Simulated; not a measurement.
# GaP (F-43m): stress along the axis against strain, fitted and tested on a withheld row

System: GaP (F-43m), 1 P and 1 Ga in the cell. From the study “GaP (F-43m) under uniaxial strain along [001]”.

Method: DFT PBE, scalar-relativistic, plane waves, PAW; PAW set soft_1. Settings shared by all rows: cutoff 420 eV. Only the zone centre was solved, so an instability at another wavevector cannot show here.

Stress is positive in compression; energies are extrapolated to zero smearing, and E0 is that at rest; the edges not held and the atoms are relaxed in each cell.

Computed values, one withheld:

```csv
strain (%),stress along the axis (GPa)
-4,3.534
-3,2.701
-2,1.833
-1,0.933
0,0.007
1,-0.952
2,-1.929
3,?
4,-3.937
```

**Question.** Fit the rows given and predict the stress along the axis at strain = 3 %.

**Law.** Hooke's law makes the stress proportional to the strain at first, and higher-order elasticity bends the line, so a cubic is fitted; stress is positive in compression. In symbols, σ = c0 + c1 x + c2 x² + c3 x³, x in %, with stress along the axis in GPa.

**Fit.** Least squares on 8 rows gives c0 = 0.0042055, c1 = -0.94272, c2 = -0.012879 and c3 = 5.5409e-4.

```csv
strain (%),computed,fit,computed − fit
-4,3.534,3.5336,0.0004
-3,2.701,2.7015,-0.0005
-2,1.833,1.8337,-0.0007
-1,0.933,0.9335,-0.0005
0,0.007,0.0042,0.0028
1,-0.952,-0.9508,-0.0012
2,-1.929,-1.9283,-0.0007
4,-3.937,-3.9373,0.0003
```

The slope at zero strain gives a Young’s modulus of −100 c1 = 94.3 GPa along [001].

**Prediction.** At strain = 3 % the law predicts -2.9249 GPa. The computed value is -2.925 GPa, within one unit of its last digit of the prediction. The row lies between fitted rows, so this is an interpolation. The miss is of the size of the rounding of the printed values.

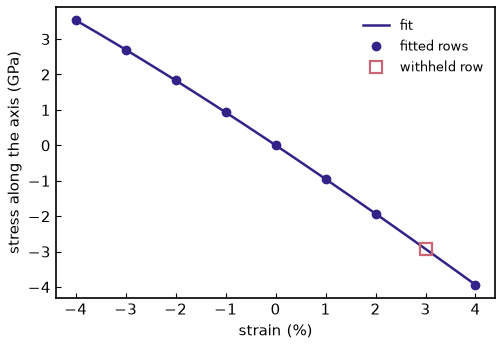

The rows, the fitted law and the withheld row.

Wall times in the study that this comes from, which may hold more runs than are used here (PBE, GaP, 2 atoms, cutoff 420 eV), all on 4 threads of Arm Neoverse V1, shared host:

| run | k-mesh | runs | wall time |
| --- | --- | --- | --- |
| cell relaxation | 8×8×8 | 1 | 2.5 s |
| cell relaxation | 12×12×12 | 9 | 2.8 to 9.9 s each |
| DFPT phonons | 12×12×12 | 9 | 32 s to 2.1 min each |

[Logs are printed without paths, hosts, clocks, repeated set-up lines and the standing remarks that a program may print on its own settings, such as how far it seeks lower states.]

[Hosts, paths, dates, database ids (printed as entryN), source tags and the programs' standing remarks are cut or masked in the printed files.]
